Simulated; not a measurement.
## GdP (Fm-3m): vibrational entropy S against temperature, fitted and tested on a withheld row

System: GdP (Fm-3m), 1 Gd and 1 P in the cell. Cell as run: a = 4.006, b = 4.006, c = 4.006 Å, angles 60.0, 60.0, 60.0°, 2 atoms. From the study “GdP (Fm-3m): from the cell to its phonons”.

Method: DFT PBEsol+U, scalar-relativistic, plane waves, PAW. Settings shared by all rows: cutoff 420 eV, 12×12×12 k-mesh, 4×4×4 q-mesh, Gaussian occupations, smearing width 0.15 eV, collinear spin, U eff Gd: 6.0 eV, Hubbard terms Gd f U_eff 6 eV, starting moments 7.7 0 μB. The run is spin-polarised, with a total moment of 7.00 μB a cell (absolute 7.21). The program's warnings: filled band counts differ across k points, magnetic order settling ended and stability check not made. The ferromagnetic order comes from parallel starting moments and need not be the ground state. The magnetic start carried on was not the lowest tried: another (antiferromagnetic, q = (0.5, 0.5, 0.5)) ended 1.9 meV/atom lower in single points. Spin-orbit coupling is left out, which can matter for the heavy elements here. These are harmonic frequencies at zero temperature: anharmonic shifts, linewidths and thermal expansion are left out.

Harmonic thermodynamic functions per atom, from the density of states. Interpolated from a 4×4×4 q mesh.

Computed values, one withheld:

```
temperature (K)  vibrational entropy S (J/mol-atom/K)
              0                                  0.00
             50                                  2.94
            100                                 10.09
            200                                 22.67
            300                                 31.69
            400                                     ?
            500                                 43.83
            600                                 48.28
            700                                 52.06
            800                                 55.34
            900                                 58.25
           1000                                 60.86
```

**Question.** Fit the rows given and predict the vibrational entropy S at temperature = 400 K.

**Law.** At high temperature the harmonic entropy is S = 3R [ln(T/θ₀) + 1] + b/T², with kθ₀ the geometric mean of ħω, so S − 3R ln T is a straight line in 1/T² (3R = 24.943 J/(mol K), T in K). Only rows from 300 K up are used. In symbols, S − 3R ln T = c0 + c1 (10⁴/T²), with vibrational entropy S in J/mol-atom/K.

**Fit.** Least squares on 7 rows: the means are 0.0338953 for 10⁴/T² and -111.237 for S − 3R ln T; the sums about the means are Sxx = 0.00758787 and Sxy = 0.0645592. So c1 = Sxy/Sxx = 8.5082 and c0 = -111.237 − c1 × 0.0338953 = -111.525.

```
temperature (K)    10⁴/T²  S − 3R ln T  computed     fit  computed − fit
            300   0.11111    -110.5817     31.69  31.692          -0.002
            500      0.04    -111.1835     43.83  43.829           0.001
            600  0.027778    -111.2812     48.28  48.273           0.007
            700  0.020408    -111.3462     52.06  52.055           0.005
            800  0.015625    -111.3969     55.34  55.345          -0.005
            900  0.012346    -111.4249     58.25  58.255          -0.005
           1000      0.01    -111.4429     60.86  60.863          -0.003
```

The intercept is 3R (1 − ln θ₀), so θ₀ = exp(1 − c0/3R) = 238 K, or 165 cm⁻¹.

**Prediction.** At temperature = 400 K, 10⁴/T² = 0.0625, the fit gives S − 3R ln T = -110.9932, so the law predicts 38.454 J/mol-atom/K. The computed value is 38.46 J/mol-atom/K, within one unit of its last digit of the prediction. The row lies between fitted rows, so this is an interpolation.

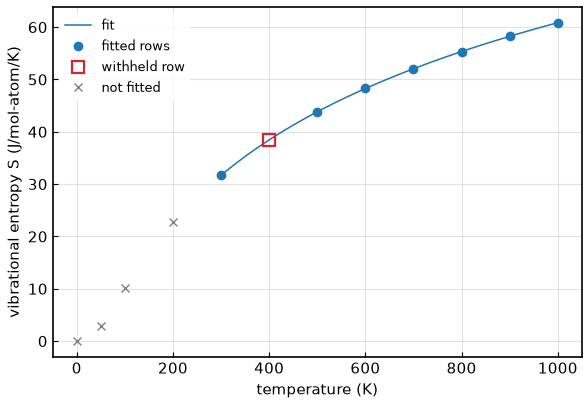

The rows, the fitted law and the withheld row.

Measured cost: 8.5 min on 8 threads of AMD EPYC 7R43 (Zen 3), shared host (DFPT phonons, PBEsol+U, spin-polarised, GdP, 2 atoms, k-mesh 12×12×12, cutoff 420 eV, q-mesh 4×4×4).

[Logs are printed without paths, hosts, clocks, repeated set-up lines and the standing remarks that a program may print on its own settings, such as how far it seeks lower states.]

[Hosts, paths, dates, database ids (printed as entryN), source tags and the programs' standing remarks are cut or masked in the printed files.]
